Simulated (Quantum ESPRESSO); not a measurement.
**Band extrema and thermoelectric coefficients of BaTe**

Wanted: the gap, valleys, effective masses and constant-relaxation-time transport of BaTe.

Calculated with Quantum ESPRESSO 7.5; DFT LDA, scalar-relativistic, plane waves, GBRV ultrasoft pseudopotentials.

### Step 1. Starting point

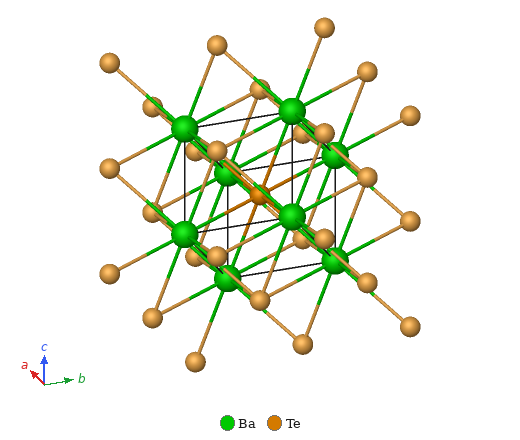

Start, viewed from a free direction; barium green, tellurium orange. Some periodic images of atoms are drawn too.

### Step 2. A first look on a coarse mesh

A coarse mesh with broad smearing shows cheaply whether there is a gap and how far the cell is from rest. The later settings follow from it.

Contents of probe.in:

```
 &control
    calculation='scf',
    prefix='x',
    outdir='./tmp',
    pseudo_dir='./pseudo',
    tprnfor=.true.,
    tstress=.true.,
    verbosity='high',
 /
 &system
    ibrav=0,
    nat=2,
    ntyp=2,
    ecutwfc=40.0,
    ecutrho=240.0,
    occupations='smearing',
    smearing='gaussian',
    degauss=0.01,
 /
 &electrons
    conv_thr=1.0d-07,
    mixing_beta=0.7,
    electron_maxstep=100,
 /
ATOMIC_SPECIES
 Ba    137.3270  Ba.upf
 Te    127.6000  Te.upf
CELL_PARAMETERS angstrom
     4.262466000    0.000000000    0.000000000
     0.000000000    4.262466000    0.000000000
     0.000000000    0.000000000    4.262466000
ATOMIC_POSITIONS crystal
 Ba     0.000000000   0.000000000   0.000000000
 Te     0.500000000   0.500000000   0.500000000
K_POINTS automatic
 4 4 4 0 0 0
```

The run is started by

```
$ OMP_NUM_THREADS=1 mpirun -n 4 pw.x -nk 4 -in probe.in > probe.out
```

Log:

```text
Program PWSCF v.7.5

     This program is part of the open-source Quantum ESPRESSO suite
     for quantum simulation of materials; please cite
         "P. Giannozzi et al., J. Phys.:Condens. Matter 21 395502 (2009);
         "P. Giannozzi et al., J. Phys.:Condens. Matter 29 465901 (2017);
         "P. Giannozzi et al., J. Chem. Phys. 152 154105 (2020);
     in publications or presentations arising from this work. More details at

     Message from routine setup:
     using ibrav=0 with symmetry is DISCOURAGED, use correct ibrav instead

     G-vector sticks info
     --------------------
     sticks:   dense  smooth     PW     G-vecs:    dense   smooth      PW
     Sum        1237     829    249                32795    17845    2969

     Using Slab Decomposition

     bravais-lattice index     =            0
     lattice parameter (alat)  =       8.0549  a.u.
     unit-cell volume          =     522.6120 (a.u.)^3
     number of atoms/cell      =            2
     number of atomic types    =            2
     number of electrons       =        16.00
     number of Kohn-Sham states=           12
     kinetic-energy cutoff     =      40.0000  Ry
     charge density cutoff     =     240.0000  Ry
     scf convergence threshold =      1.0E-07
     mixing beta               =       0.7000
     number of iterations used =            8  plain     mixing
     Exchange-correlation= SLA  PZ   NOGX NOGC
                           (   1   1   0   0   0   0   0)

     celldm(1)=   8.054893  celldm(2)=   0.000000  celldm(3)=   0.000000
     celldm(4)=   0.000000  celldm(5)=   0.000000  celldm(6)=   0.000000

     crystal axes: (cart. coord. in units of alat)
               a(1) = (   1.000000   0.000000   0.000000 )
               a(2) = (   0.000000   1.000000   0.000000 )
               a(3) = (   0.000000   0.000000   1.000000 )

     reciprocal axes: (cart. coord. in units 2 pi/alat)
               b(1) = (  1.000000  0.000000  0.000000 )
               b(2) = (  0.000000  1.000000  0.000000 )
               b(3) = (  0.000000  0.000000  1.000000 )

     PseudoPot. # 1 for Ba read from file:
     ./pseudo/Ba.upf
     Pseudo is Ultrasoft + core correction, Zval = 10.0
     Using radial grid of  907 points,  7 beta functions with:
                l(1) =   0
                l(2) =   0
                l(3) =   1
                l(4) =   1
                l(5) =   2
                l(6) =   2
                l(7) =   3
     Q(r) pseudized with  6 coefficients,  rinner =    1.700   1.700   1.700
                                                       1.700   1.700   1.700
                                                       1.700

     PseudoPot. # 2 for Te read from file:
     ./pseudo/Te.upf
     Pseudo is Ultrasoft + core correction, Zval =  6.0
     Using radial grid of  891 points,  5 beta functions with:
                l(1) =   0
                l(2) =   0
                l(3) =   1
                l(4) =   1
                l(5) =   2
     Q(r) pseudized with  6 coefficients,  rinner =    1.800   1.800   1.800
                                                       1.800   1.800

     atomic species   valence    mass     pseudopotential
     Ba               10.00   137.32700     Ba( 1.00)
     Te                6.00   127.60000     Te( 1.00)

     48 Sym. Ops., with inversion, found

                                    s                        frac. trans.

      isym =  1     identity

 cryst.   s( 1) = (     1          0          0      )
                  (     0          1          0      )
                  (     0          0          1      )

 cart.    s( 1) = (  1.0000000  0.0000000  0.0000000 )
                  (  0.0000000  1.0000000  0.0000000 )
                  (  0.0000000  0.0000000  1.0000000 )

      isym =  2     180 deg rotation - cart. axis [0,0,1]

 cryst.   s( 2) = (    -1          0          0      )
                  (     0         -1          0      )
                  (     0          0          1      )

 cart.    s( 2) = ( -1.0000000  0.0000000  0.0000000 )
                  (  0.0000000 -1.0000000  0.0000000 )
                  (  0.0000000  0.0000000  1.0000000 )

      isym =  3     180 deg rotation - cart. axis [0,1,0]

 cryst.   s( 3) = (    -1          0          0      )
                  (     0          1          0      )
                  (     0          0         -1      )

 cart.    s( 3) = ( -1.0000000  0.0000000  0.0000000 )
                  (  0.0000000  1.0000000  0.0000000 )
                  (  0.0000000  0.0000000 -1.0000000 )

      isym =  4     180 deg rotation - cart. axis [1,0,0]

 cryst.   s( 4) = (     1          0          0      )
                  (     0         -1          0      )
                  (     0          0         -1      )

 cart.    s( 4) = (  1.0000000  0.0000000  0.0000000 )
                  (  0.0000000 -1.0000000  0.0000000 )
                  (  0.0000000  0.0000000 -1.0000000 )

      isym =  5     180 deg rotation - cart. axis [1,1,0]

 cryst.   s( 5) = (     0          1          0      )
[...]
cart.    s( 5) = (  0.0000000  1.0000000  0.0000000 )
[...]
isym =  6     180 deg rotation - cart. axis [1,-1,0]

 cryst.   s( 6) = (     0         -1          0      )
[...]
cart.    s( 6) = (  0.0000000 -1.0000000  0.0000000 )
[...]
isym =  7      90 deg rotation - cart. axis [0,0,-1]

 cryst.   s( 7) = (     0         -1          0      )
[...]
cart.    s( 7) = (  0.0000000  1.0000000  0.0000000 )
[...]
isym =  8      90 deg rotation - cart. axis [0,0,1]

 cryst.   s( 8) = (     0          1          0      )
[...]
cart.    s( 8) = (  0.0000000 -1.0000000  0.0000000 )
[...]
isym =  9     180 deg rotation - cart. axis [1,0,1]

 cryst.   s( 9) = (     0          0          1      )
[...]
cart.    s( 9) = (  0.0000000  0.0000000  1.0000000 )
[...]
isym = 10     180 deg rotation - cart. axis [-1,0,1]

 cryst.   s(10) = (     0          0         -1      )
[...]
cart.    s(10) = (  0.0000000  0.0000000 -1.0000000 )
[...]
isym = 11      90 deg rotation - cart. axis [0,1,0]

 cryst.   s(11) = (     0          0         -1      )
[...]
cart.    s(11) = (  0.0000000  0.0000000  1.0000000 )
[...]
isym = 12      90 deg rotation - cart. axis [0,-1,0]

 cryst.   s(12) = (     0          0          1      )
[...]
End of self-consistent calculation

          k = 0.0000 0.0000 0.0000 (  2205 PWs)   bands (ev):

   -21.0947  -6.0679  -6.0679  -6.0679  -3.4337   6.6191   6.6191   6.6191
     7.6796   7.6796   9.1239  11.5248

     occupation numbers
     1.0000   1.0000   1.0000   1.0000   1.0000   1.0000   1.0000   1.0000
     0.0001   0.0001   0.0000   0.0000

          k = 0.0000 0.0000 0.2500 (  2252 PWs)   bands (ev):

   -21.0816  -6.3771  -6.0428  -6.0428  -3.0571   4.6980   6.3810   6.3810
     8.0154   9.2118  10.9661  11.7276

     occupation numbers
     1.0000   1.0000   1.0000   1.0000   1.0000   1.0000   1.0000   1.0000
     0.0000   0.0000   0.0000   0.0000

          k = 0.0000 0.0000-0.5000 (  2240 PWs)   bands (ev):

   -21.0683  -6.6388  -6.0174  -6.0174  -2.6864   3.5984   6.1490   6.1490
     8.5061  11.2443  11.7289  11.8580

     occupation numbers
     1.0000   1.0000   1.0000   1.0000   1.0000   1.0000   1.0000   1.0000
     0.0000   0.0000   0.0000   0.0000

          k = 0.0000 0.2500 0.2500 (  2241 PWs)   bands (ev):

   -21.0687  -6.3549  -6.2529  -6.0205  -2.9104   4.7046   5.4569   6.4472
     8.6892   9.9102  10.1190  10.5206

     occupation numbers
     1.0000   1.0000   1.0000   1.0000   1.0000   1.0000   1.0000   1.0000
     0.0000   0.0000   0.0000   0.0000

          k = 0.0000 0.2500-0.5000 (  2210 PWs)   bands (ev):

   -21.0559  -6.5379  -6.2301  -5.9979  -2.7806   4.1951   5.4513   6.4862
     8.6275  10.2163  10.5686  11.0246

     occupation numbers
     1.0000   1.0000   1.0000   1.0000   1.0000   1.0000   1.0000   1.0000
     0.0000   0.0000   0.0000   0.0000

          k = 0.0000-0.5000-0.5000 (  2216 PWs)   bands (ev):

   -21.0433  -6.4290  -6.4290  -5.9783  -2.8883   4.9764   4.9764   6.9703
     7.8409   9.4354   9.8647   9.8647

     occupation numbers
     1.0000   1.0000   1.0000   1.0000   1.0000   1.0000   1.0000   0.9999
     0.0000   0.0000   0.0000   0.0000

          k = 0.2500 0.2500 0.2500 (  2238 PWs)   bands (ev):

   -21.0563  -6.3159  -6.2201  -6.2201  -2.8256   5.1799   5.1799   5.2188
     9.5935   9.5935  10.3583  11.6511

     occupation numbers
     1.0000   1.0000   1.0000   1.0000   1.0000   1.0000   1.0000   1.0000
     0.0000   0.0000   0.0000   0.0000

          k = 0.2500 0.2500-0.5000 (  2232 PWs)   bands (ev):

   -21.0437  -6.4651  -6.2120  -6.1868  -2.7471   4.3946   4.9103   5.7899
     9.3864   9.5412   9.9986  12.4531

     occupation numbers
     1.0000   1.0000   1.0000   1.0000   1.0000   1.0000   1.0000   1.0000
     0.0000   0.0000   0.0000   0.0000

          k = 0.2500-0.5000-0.5000 (  2268 PWs)   bands (ev):

   -21.0315  -6.3889  -6.3889  -6.1683  -2.7169   4.5106   4.5106   5.1680
     9.1449  10.5759  10.5759  11.7088

     occupation numbers
     1.0000   1.0000   1.0000   1.0000   1.0000   1.0000   1.0000   1.0000
     0.0000   0.0000   0.0000   0.0000

          k =-0.5000-0.5000-0.5000 (  2272 PWs)   bands (ev):

   -21.0195  -6.3479  -6.3479  -6.3479  -2.5231   4.1159   4.1159   4.1159
    11.5458  11.5458  11.5458  13.2517

     occupation numbers
     1.0000   1.0000   1.0000   1.0000   1.0000   1.0000   1.0000   1.0000
     0.0000   0.0000   0.0000   0.0000

     the Fermi energy is     7.3299 ev

!    total energy              =     -97.12906059 Ry
     estimated scf accuracy    <          7.0E-09 Ry
     smearing contrib. (-TS)   =      -0.00000048 Ry
     internal energy E=F+TS    =     -97.12906011 Ry

     The total energy is F=E-TS. E is the sum of the following terms:
     one-electron contribution =      -2.56563794 Ry
     hartree contribution      =       7.47313764 Ry
     xc contribution           =     -42.18415054 Ry
     ewald contribution        =     -59.85240927 Ry

     convergence has been achieved in   8 iterations

     negative rho (up, down):  8.993E-02 0.000E+00

     Forces acting on atoms (cartesian axes, Ry/au):

     atom    1 type  1   force =     0.00000000    0.00000000    0.00000000
     atom    2 type  2   force =     0.00000000    0.00000000    0.00000000
     The non-local contrib.  to forces
     atom    1 type  1   force =     0.00000000    0.00000000    0.00000000
     atom    2 type  2   force =     0.00000000    0.00000000    0.00000000
     The ionic contribution  to forces
     atom    1 type  1   force =    -0.00000000   -0.00000000   -0.00000000
     atom    2 type  2   force =     0.00000000    0.00000000    0.00000000
     The local contribution  to forces
     atom    1 type  1   force =    -0.00000000   -0.00000000   -0.00000000
     atom    2 type  2   force =     0.00000000    0.00000000    0.00000000
     The core correction contribution to forces
     atom    1 type  1   force =     0.00000000    0.00000000   -0.00000000
     atom    2 type  2   force =     0.00000000    0.00000000   -0.00000000
     The Hubbard contrib.    to forces
     atom    1 type  1   force =     0.00000000    0.00000000    0.00000000
     atom    2 type  2   force =     0.00000000    0.00000000    0.00000000
     The SCF correction term to forces
     atom    1 type  1   force =     0.00000000   -0.00000000   -0.00000000
     atom    2 type  2   force =     0.00000000   -0.00000000    0.00000000

     Total force =     0.000000     Total SCF correction =     0.000000

     Computing stress (Cartesian axis) and pressure

     negative rho (up, down):  8.993E-02 0.000E+00
          total   stress  (Ry/bohr**3)                   (kbar)     P=      -30.91
  -0.00021013   0.00000000   0.00000000          -30.91        0.00        0.00
   0.00000000  -0.00021013   0.00000000            0.00      -30.91        0.00
   0.00000000   0.00000000  -0.00021013            0.00        0.00      -30.91

     kinetic stress (kbar)   3442.65      0.00      0.00
                                0.00   3442.65      0.00
                                0.00      0.00   3442.65

     local   stress (kbar)   5303.86      0.00      0.00
                                0.00   5303.86      0.00
                                0.00      0.00   5303.86

     nonloc. stress (kbar)  -2124.62      0.00      0.00
                                0.00  -2124.62      0.00
                                0.00      0.00  -2124.62

     hartree stress (kbar)    701.18      0.00     -0.00
                                0.00    701.18      0.00
                               -0.00      0.00    701.18

     exc-cor stress (kbar)   7284.17      0.00      0.00
                                0.00   7284.17      0.00
                                0.00      0.00   7284.17

     corecor stress (kbar)  -9022.39      0.00     -0.00
                                0.00  -9022.39     -0.00
                               -0.00     -0.00  -9022.39

     ewald   stress (kbar)  -5615.76      0.00      0.00
                                0.00  -5615.76      0.00
                                0.00      0.00  -5615.76

     hubbard stress (kbar)      0.00      0.00      0.00
                                0.00      0.00      0.00
[...]
DFT-D   stress (kbar)      0.00      0.00      0.00
[...]
XDM     stress (kbar)      0.00      0.00      0.00
[...]
dft-nl  stress (kbar)      0.00      0.00      0.00
                                0.00      0.00      0.00
                                0.00      0.00      0.00

     TS-vdW  stress (kbar)      0.00      0.00      0.00
                                0.00      0.00      0.00
                                0.00      0.00      0.00

     MDB     stress (kbar)      0.00      0.00      0.00
                                0.00      0.00      0.00
                                0.00      0.00      0.00

     3D-RISM stress (kbar)      0.00      0.00      0.00
                                0.00      0.00      0.00
                                0.00      0.00      0.00

     Writing all to output data dir ./tmp/x.save/ :
     XML data file, charge density, pseudopotentials, collected wavefunctions

   JOB DONE.
```

The job ended after 3.7 s (4 MPI ranks of Arm Neoverse V2, shared host; peak memory 0.12 GiB; 15 s of CPU time).

A gap read on the k-mesh alone can miss the band edges.

This step gave:

```yaml
free_energy: -1321.5082 eV
energy_per_atom: -660.7541 eV
volume_per_atom: 38.72 Å³
pressure: -3.091 GPa
gap_on_the_ground_state_mesh: 0.7093 eV
```

The cell starts stretched (-3.1 GPa), and the mesh shows a gap of 0.71 eV.

[end of part 1 of 6]

[Launcher and loader lines and one remark on files are left out of these logs.]

[Logs are printed without paths, hosts, clocks, repeated set-up lines and the standing remarks that a program may print on its own settings, such as how far it seeks lower states.]

[Hosts, paths, dates, database ids (printed as entryN), source tags and the programs' standing remarks are cut or masked in the printed files.]
